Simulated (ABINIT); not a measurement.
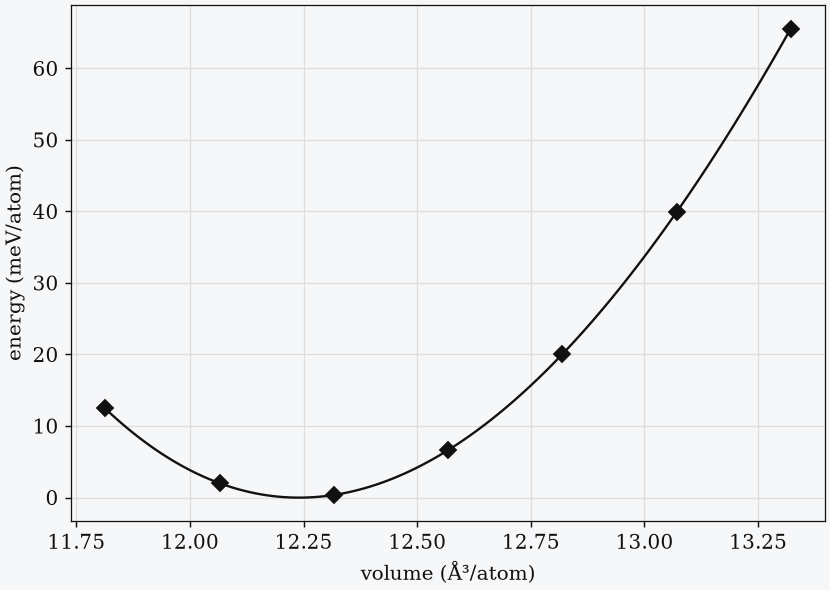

The figure shows the energy against volume for HfC, space group Fm-3m (No. 225).

Cell as given: a = 3.288 Å, b = 3.288 Å, c = 3.288 Å, α = 60.00°, β = 60.00°, γ = 60.00°; 2 atoms.

How it was computed, with ABINIT 10.8.3: plane-wave DFT, no spin polarisation; energies at scaled volumes of the given cell, shape and fractions fixed, counted from the fit's minimum, third-order Birch-Murnaghan fit. Level: PBEsol.

- k mesh: 10×10×10
- occupations: Fermi–Dirac
- smearing width: 0.05 eV
- potentials: JTH PAW PBE v2.0
- wave cutoff: 707.5 eV
- program settings: ecut fine grid 1306.15 eV

> What equilibrium volume and bulk modulus follow from the curve?

A third-order Birch–Murnaghan fit gives V0 = 12.24 Å³/atom, B0 = 253 GPa and B′ = 4.0.

Keep in mind: pressures at fixed basis lie under the slope of the energies.

Cost: the PBEsol equation of state behind this (2 atoms in its input) took 1.9 min of wall time on one thread of Arm Neoverse V2. Launch command: `abinit run.abi > log 2>&1`. The host was shared with other jobs, which can slow a run.
